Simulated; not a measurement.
**NH₃: single-point calculation**

The run: single-point calculation of NH₃. Method and program: RKS CAM-B3LYP-D4/def2-TZVPP.

The geometry comes from this level: PBE0-D4/def2-TZVP.

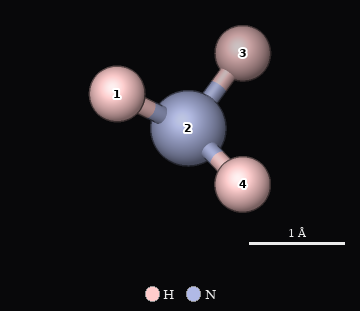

*The structure as given in the input (ball-and-stick view, seen at a tilt; atoms are numbered from 1 in the order of the input).*

Bond lengths as drawn: H–N 1.01 Å.

### Input
```yaml
crystal:
  periodic: [false, false, false]
  atoms:
    - {symbol: H, position_ang: [0.093808, 1.761742, -0.005768]}
    - {symbol: N, position_ang: [-0.703499, 1.262834, -0.380938]}
    - {symbol: H, position_ang: [-1.521449, 1.592786, 0.116437]}
    - {symbol: H, position_ang: [-0.806650, 1.550425, -1.346311]}
basis:
  gaussian: {orbitals: def2-TZVPP}
hamiltonian: {xc: {name: CAM-B3LYP}, dispersion: d4}
```

Command:
```bash
dft run in.yaml --threads 8 --pin off --events-out ev --progress --plain --max-ram 19148MiB
```

### Output
```
Functional definition: CAM-B3LYP
  name "CAM-B3LYP"
  cite "Yanai, Tew & Handy, Chem. Phys. Lett. 393, 51 (2004) doi:10.1016/j.cplett.2004.06.011"
  cite "Iikura, Tsuneda, Yanai & Hirao, J. Chem. Phys. 115, 3540 (2001) doi:10.1063/1.1383587"
  cite "Becke, Phys. Rev. A 38, 3098 (1988) doi:10.1103/PhysRevA.38.3098"
  cite "Lee, Yang & Parr, Phys. Rev. B 37, 785 (1988) doi:10.1103/PhysRevB.37.785"
  cite "Vosko, Wilk & Nusair, Can. J. Phys. 58, 1200 (1980) doi:10.1139/p80-159"
  parameter alpha = 0.19
  parameter beta = 0.46
  parameter omega = 0.33/bohr
  parameter ac = 0.81
  # Exact exchange under (alpha + beta erf(omega r))/r, Becke's under what is left of 1/r.
  exchange = (1 - alpha - beta)*b88_x + beta*b88_x_sr(omega) + alpha*exact_x + beta*exact_x_lr(omega)
  correlation = (1 - ac)*vwn5_c + ac*lyp_c
332 factors; their error is unknown
102 factors; integrals over basis functions are off by at most 1.4e-5 eV
mean field evaluation 1: about -1534.3629 eV, gradient 5.1e1 eV
mean field evaluation 2: about -1533.0481 eV, gradient 5.5e1 eV
mean field evaluation 4: about -1539.0085 eV, gradient 1.5e-1 eV
mean field evaluation 8: about -1539.0093 eV, gradient 1.8e-2 eV
mean field -1539.00932253 eV, -56.5575494251 hartree, gradient 6.3e-5 eV, S^2 0.000000; 0 other end points of the search recorded, 0 dependent functions left out
reference -1539.00939062 eV, -56.5575519274 hartree; 5, 5 occupied and 68, 68 virtual orbitals, 332 factors
Total energy: -1539.01811547 eV, -56.5578725595 hartree
```

### Summary

| quantity | value |
| --- | --- |
| outcome | converged |
| total energy | −1539.0181 eV |
| mean-field energy | −1539.0094 eV |
| dispersion energy | −0.0087 eV |
| SCF solution under orbital rotations | stable |
| hardware | 8 threads of Intel Xeon, 31 GiB of memory available, shared host |
| peak memory | 0.5 GiB |

Timing: the CAM-B3LYP-D4/def2-TZVPP run behind this (4 atoms in its input) took 0.2 s on 8 threads of Intel Xeon Platinum 8488C. The machine was shared with other jobs. The program was a development build.
